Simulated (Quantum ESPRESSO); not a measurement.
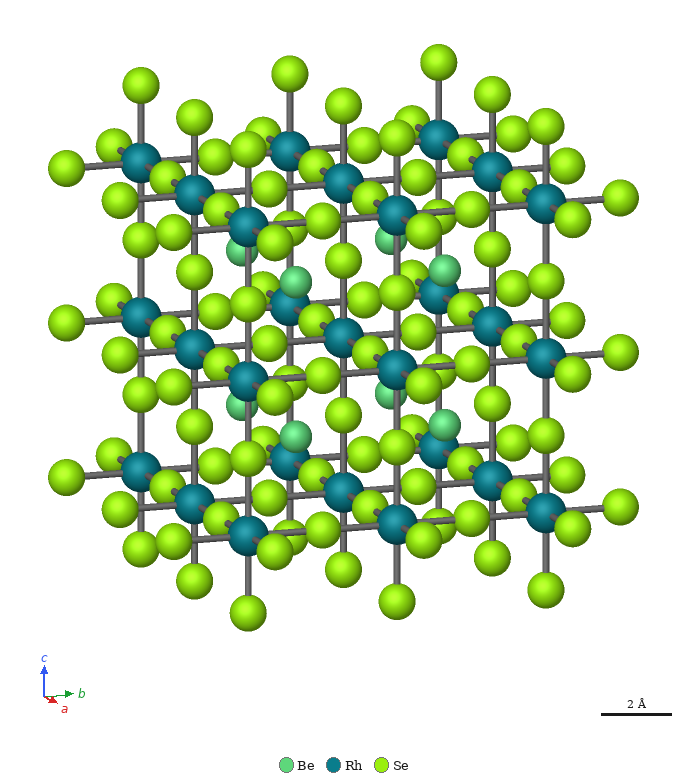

Fig. 1: The structure as given in the input (ball-and-stick view of the cell of the calculation, repeated 2 × 2 × 2, seen slightly off an axis; bonded neighbours outside the cell are drawn too). An atom can appear more than once, as a periodic image.

## Fields calculation of BeRhSe$_{3}$ (part 1 of 2)

The run: fields calculation of BeRhSe$_{3}$ (Pm-3m, 5 atoms in the cell). Method and program: Kohn-Sham DFT of a periodic cell, LDA with rVV10, GBRV 1.5 LDA, no spin polarisation (Quantum ESPRESSO 7.5).

The structure was made by swapping elements on the sites of another compound; it need not be a known phase.

**Input**
```
&CONTROL
  calculation = 'scf'
  prefix = 'pwscf'
  outdir = './tmp'
  pseudo_dir = './pseudo'
  tprnfor = .true.
  tstress = .true.
  disk_io = 'low'
/
&SYSTEM
  ibrav = 0
  nat = 5
  ntyp = 3
  ecutwfc = 45
  ecutrho = 360
  nbnd = 27
  input_dft = 'sla+pw+nogx+nogc+vv10'
  occupations = 'smearing'
  smearing = 'fd'
  degauss = 0.00734986
/
&ELECTRONS
  conv_thr = 1d-09
  electron_maxstep = 120
  mixing_beta = 0.5
/
ATOMIC_SPECIES
Be     9.0122 be_lda_v1.4.uspp.F.UPF
Rh   102.9055 rh_lda_v1.4.uspp.F.UPF
Se    78.9710 se_lda_v1.uspp.F.UPF
CELL_PARAMETERS angstrom
   4.5453362100    0.0000000000    0.0000000000
   0.0000000000    4.5453362100    0.0000000000
   0.0000000000    0.0000000000    4.5453362100
ATOMIC_POSITIONS crystal
Be     0.5000000000    0.5000000000    0.5000000000
Rh     0.0000000000    0.0000000000    0.0000000000
Se     0.5000000000    0.0000000000    0.0000000000
Se     0.0000000000    0.5000000000    0.0000000000
Se     0.0000000000    0.0000000000    0.5000000000
K_POINTS automatic
6 6 6 0 0 0
```

**File pp_density.in**
```
&INPUTPP
  prefix = 'pwscf'
  outdir = './tmp'
  filplot = 'density.dat'
  plot_num = 0
/
&PLOT
  nfile = 1
  filepp(1) = 'density.dat'
  iflag = 3
  output_format = 6
  fileout = 'density.cube'
/
```

**File pp_potential.in**
```
&INPUTPP
  prefix = 'pwscf'
  outdir = './tmp'
  filplot = 'potential.dat'
  plot_num = 11
/
&PLOT
  nfile = 1
  filepp(1) = 'potential.dat'
  iflag = 3
  output_format = 6
  fileout = 'potential.cube'
/
```

**File pp_potential_ks.in**
```
&INPUTPP
  prefix = 'pwscf'
  outdir = './tmp'
  filplot = 'potential_ks.dat'
  plot_num = 1
/
&PLOT
  nfile = 1
  filepp(1) = 'potential_ks.dat'
  iflag = 3
  output_format = 6
  fileout = 'potential_ks.cube'
/
```

Hardware: 1 thread of AMD EPYC (Zen 5), 16 GiB of memory available, shared host.

Launched with:
```bash
OMP_NUM_THREADS=1 pw.x -in pw.in > pw.out
OMP_NUM_THREADS=1 pp.x -in pp_density.in > pp_density.out
OMP_NUM_THREADS=1 pp.x -in pp_potential.in > pp_potential.out
OMP_NUM_THREADS=1 pp.x -in pp_potential_ks.in > pp_potential_ks.out
```

**Log**
```
This program is part of the open-source Quantum ESPRESSO suite
     for quantum simulation of materials; please cite
         "P. Giannozzi et al., J. Phys.:Condens. Matter 21 395502 (2009);
         "P. Giannozzi et al., J. Phys.:Condens. Matter 29 465901 (2017);
         "P. Giannozzi et al., J. Chem. Phys. 152 154105 (2020);
          URL
     in publications or presentations arising from this work. More details at

     IMPORTANT: XC functional enforced from input :
     Exchange-correlation= SLA+PW+NOGX+NOGC+VV10
                           (   1   4   0   0  26   0   0)
     Any further DFT definition will be discarded
     Please, verify this is what you really want

     Message from routine setup:
     using ibrav=0 with symmetry is DISCOURAGED, use correct ibrav instead

     G-vector sticks info
     --------------------
     sticks:   dense  smooth     PW     G-vecs:    dense   smooth      PW
     Sum        2093    1049    317                72791    25725    4169

     Using Slab Decomposition

     bravais-lattice index     =            0
     lattice parameter (alat)  =       8.5894  a.u.
     unit-cell volume          =     633.7160 (a.u.)^3
     number of atoms/cell      =            5
     number of atomic types    =            3
     number of electrons       =        37.00
     number of Kohn-Sham states=           27
     kinetic-energy cutoff     =      45.0000  Ry
     charge density cutoff     =     360.0000  Ry
     scf convergence threshold =      1.0E-09
     mixing beta               =       0.5000
     number of iterations used =            8  plain     mixing
     Exchange-correlation= SLA+PW+NOGX+NOGC+VV10
                           (   1   4   0   0  26   0   0)

     celldm(1)=   8.589441  celldm(2)=   0.000000  celldm(3)=   0.000000
     celldm(4)=   0.000000  celldm(5)=   0.000000  celldm(6)=   0.000000

     crystal axes: (cart. coord. in units of alat)
               a(1) = (   1.000000   0.000000   0.000000 )
               a(2) = (   0.000000   1.000000   0.000000 )
               a(3) = (   0.000000   0.000000   1.000000 )

     reciprocal axes: (cart. coord. in units 2 pi/alat)
               b(1) = (  1.000000  0.000000  0.000000 )
               b(2) = (  0.000000  1.000000  0.000000 )
               b(3) = (  0.000000  0.000000  1.000000 )

     PseudoPot. # 1 for Be read from file:
     be_lda_v1.4.uspp.F.UPF
     Pseudo is Ultrasoft, Zval =  4.0
     Generated by new atomic code, or converted to UPF format
     Using radial grid of  769 points,  6 beta functions with:
                l(1) =   0
                l(2) =   0
                l(3) =   0
                l(4) =   1
                l(5) =   1
                l(6) =   2
     Q(r) pseudized with 10 coefficients,  rinner =    1.000   1.000   1.000
                                                       1.000   1.000

     PseudoPot. # 2 for Rh read from file:
     rh_lda_v1.4.uspp.F.UPF
     Pseudo is Ultrasoft + core correction, Zval = 15.0
     Generated by new atomic code, or converted to UPF format
     Using radial grid of  969 points,  7 beta functions with:
                l(1) =   0
                l(2) =   0
                l(3) =   1
                l(4) =   1
                l(5) =   2
                l(6) =   2
                l(7) =   2
     Q(r) pseudized with  8 coefficients,  rinner =    1.200   1.200   1.200
                                                       1.200   1.200

     PseudoPot. # 3 for Se read from file:
     se_lda_v1.uspp.F.UPF
     Pseudo is Ultrasoft + core correction, Zval =  6.0
     Generated by new atomic code, or converted to UPF format
     Using radial grid of  877 points,  6 beta functions with:
                l(1) =   0
                l(2) =   0
                l(3) =   1
                l(4) =   1
                l(5) =   2
                l(6) =   2
     Q(r) pseudized with  8 coefficients,  rinner =    1.300   1.300   1.300
                                                       1.300   1.300

     atomic species   valence    mass     pseudopotential
     Be                4.00     9.01220     Be( 1.00)
     Rh               15.00   102.90550     Rh( 1.00)
     Se                6.00    78.97100     Se( 1.00)

     48 Sym. Ops., with inversion, found

   Cartesian axes

     site n.     atom                  positions (alat units)
         1        Be     tau(   1) = (   0.5000000   0.5000000   0.5000000  )
         2        Rh     tau(   2) = (   0.0000000   0.0000000   0.0000000  )
         3        Se     tau(   3) = (   0.5000000   0.0000000   0.0000000  )
         4        Se     tau(   4) = (   0.0000000   0.5000000   0.0000000  )
         5        Se     tau(   5) = (   0.0000000   0.0000000   0.5000000  )

     number of k points=    20  Fermi-Dirac smearing, width (Ry)=  0.0073
                       cart. coord. in units 2pi/alat
        k(    1) = (   0.0000000   0.0000000   0.0000000), wk =   0.0092593
        k(    2) = (   0.0000000   0.0000000   0.1666667), wk =   0.0555556
        k(    3) = (   0.0000000   0.0000000   0.3333333), wk =   0.0555556
        k(    4) = (   0.0000000   0.0000000  -0.5000000), wk =   0.0277778
        k(    5) = (   0.0000000   0.1666667   0.1666667), wk =   0.1111111
        k(    6) = (   0.0000000   0.1666667   0.3333333), wk =   0.2222222
        k(    7) = (   0.0000000   0.1666667  -0.5000000), wk =   0.1111111
        k(    8) = (   0.0000000   0.3333333   0.3333333), wk =   0.1111111
        k(    9) = (   0.0000000   0.3333333  -0.5000000), wk =   0.1111111
        k(   10) = (   0.0000000  -0.5000000  -0.5000000), wk =   0.0277778
        k(   11) = (   0.1666667   0.1666667   0.1666667), wk =   0.0740741
        k(   12) = (   0.1666667   0.1666667   0.3333333), wk =   0.2222222
        k(   13) = (   0.1666667   0.1666667  -0.5000000), wk =   0.1111111
        k(   14) = (   0.1666667   0.3333333   0.3333333), wk =   0.2222222
        k(   15) = (   0.1666667   0.3333333  -0.5000000), wk =   0.2222222
        k(   16) = (   0.1666667  -0.5000000  -0.5000000), wk =   0.0555556
        k(   17) = (   0.3333333   0.3333333   0.3333333), wk =   0.0740741
        k(   18) = (   0.3333333   0.3333333  -0.5000000), wk =   0.1111111
        k(   19) = (   0.3333333  -0.5000000  -0.5000000), wk =   0.0555556
        k(   20) = (  -0.5000000  -0.5000000  -0.5000000), wk =   0.0092593

     Dense  grid:    72791 G-vectors     FFT dimensions: (  54,  54,  54)

     Smooth grid:    25725 G-vectors     FFT dimensions: (  40,  40,  40)

     Initial potential from superposition of free atoms

     starting charge      36.4996, renormalised to      37.0000

     negative rho (up, down):  5.174E-02 0.000E+00

Carrying out rVV10 run using the following parameters:
Nqs =      20    Nr_points =    1024   r_max =   100.000
b_value =  6.30000    beta =  0.00901
     q_mesh =  0.00010000  0.00030000  0.00058939  0.00100810
               0.00161396  0.00249058  0.00375900  0.00559430
               0.00824984  0.01209221  0.01765183  0.02569619
               0.03733578  0.05417739  0.07854596  0.11380545
               0.16482331  0.23864234  0.34545298  0.50000000

Gradients computed in Reciprocal space

     Starting wfcs are   29 randomized atomic wfcs

     Self-consistent Calculation

     iteration #  1     ecut=    45.00 Ry     beta= 0.50
     Davidson diagonalization with overlap
     ethr =  1.00E-02,  avg # of iterations =  5.0

     Threshold (ethr) on eigenvalues was too large:
     Diagonalizing with lowered threshold

     Davidson diagonalization with overlap
     ethr =  7.81E-04,  avg # of iterations =  1.1

     negative rho (up, down):  5.374E-02 0.000E+00

     total energy              =    -328.10653792 Ry
     estimated scf accuracy    <       0.30683553 Ry

     iteration #  2     ecut=    45.00 Ry     beta= 0.50
     Davidson diagonalization with overlap
     ethr =  8.29E-04,  avg # of iterations =  2.0

     negative rho (up, down):  5.331E-02 0.000E+00

     total energy              =    -328.13751960 Ry
     estimated scf accuracy    <       0.66153956 Ry

     iteration #  3     ecut=    45.00 Ry     beta= 0.50
     Davidson diagonalization with overlap
     ethr =  8.29E-04,  avg # of iterations =  2.0

     negative rho (up, down):  5.371E-02 0.000E+00

     total energy              =    -328.22681451 Ry
     estimated scf accuracy    <       0.03218769 Ry

     iteration #  4     ecut=    45.00 Ry     beta= 0.50
     Davidson diagonalization with overlap
     ethr =  8.70E-05,  avg # of iterations =  2.9

     negative rho (up, down):  5.413E-02 0.000E+00

     total energy              =    -328.23118149 Ry
     estimated scf accuracy    <       0.00506134 Ry

     iteration #  5     ecut=    45.00 Ry     beta= 0.50
     Davidson diagonalization with overlap
     ethr =  1.37E-05,  avg # of iterations =  5.5

     negative rho (up, down):  5.417E-02 0.000E+00

     total energy              =    -328.23242517 Ry
     estimated scf accuracy    <       0.00387349 Ry

     iteration #  6     ecut=    45.00 Ry     beta= 0.50
     Davidson diagonalization with overlap
     ethr =  1.05E-05,  avg # of iterations =  1.1

     negative rho (up, down):  5.429E-02 0.000E+00

     total energy              =    -328.23253350 Ry
     estimated scf accuracy    <       0.00037103 Ry

     iteration #  7     ecut=    45.00 Ry     beta= 0.50
     Davidson diagonalization with overlap
     ethr =  1.00E-06,  avg # of iterations =  6.8

     negative rho (up, down):  5.429E-02 0.000E+00

     total energy              =    -328.23265979 Ry
     estimated scf accuracy    <       0.00004060 Ry

     iteration #  8     ecut=    45.00 Ry     beta= 0.50
     Davidson diagonalization with overlap
     ethr =  1.10E-07,  avg # of iterations =  3.4

     negative rho (up, down):  5.428E-02 0.000E+00

     total energy              =    -328.23266807 Ry
     estimated scf accuracy    <       0.00000377 Ry

     iteration #  9     ecut=    45.00 Ry     beta= 0.50
     Davidson diagonalization with overlap
     ethr =  1.02E-08,  avg # of iterations =  2.4

     negative rho (up, down):  5.428E-02 0.000E+00

     total energy              =    -328.23266909 Ry
     estimated scf accuracy    <       0.00000104 Ry

     iteration # 10     ecut=    45.00 Ry     beta= 0.50
     Davidson diagonalization with overlap
     ethr =  2.82E-09,  avg # of iterations =  2.2

     negative rho (up, down):  5.428E-02 0.000E+00

     total energy              =    -328.23266920 Ry
     estimated scf accuracy    <       0.00000004 Ry

     iteration # 11     ecut=    45.00 Ry     beta= 0.50
     Davidson diagonalization with overlap
     ethr =  1.04E-10,  avg # of iterations =  5.8

     negative rho (up, down):  5.428E-02 0.000E+00

     total energy              =    -328.23266923 Ry
     estimated scf accuracy    <          4.2E-09 Ry

     iteration # 12     ecut=    45.00 Ry     beta= 0.50
     Davidson diagonalization with overlap
     ethr =  1.13E-11,  avg # of iterations =  4.0

     negative rho (up, down):  5.428E-02 0.000E+00

     End of self-consistent calculation

          k = 0.0000 0.0000 0.0000 (  3239 PWs)   bands (ev):

   -92.4833 -38.3544 -38.3544 -38.3544  -6.7512  -4.5247  -4.5247   3.3687
     3.3687   3.3687   5.0423   5.0423   5.0423   7.1149   7.1149   7.1814
     7.4277   7.4277   7.4277   8.3181   8.3181   8.3181  13.5772  13.5772
    13.5772  14.1278  14.1278

          k = 0.0000 0.0000 0.1667 (  3227 PWs)   bands (ev):
```

Run time: the Quantum ESPRESSO run behind this (5 atoms in its input) took 36 s of wall time on one thread of AMD EPYC 9R45 (Zen 5). The machine was shared with other jobs.
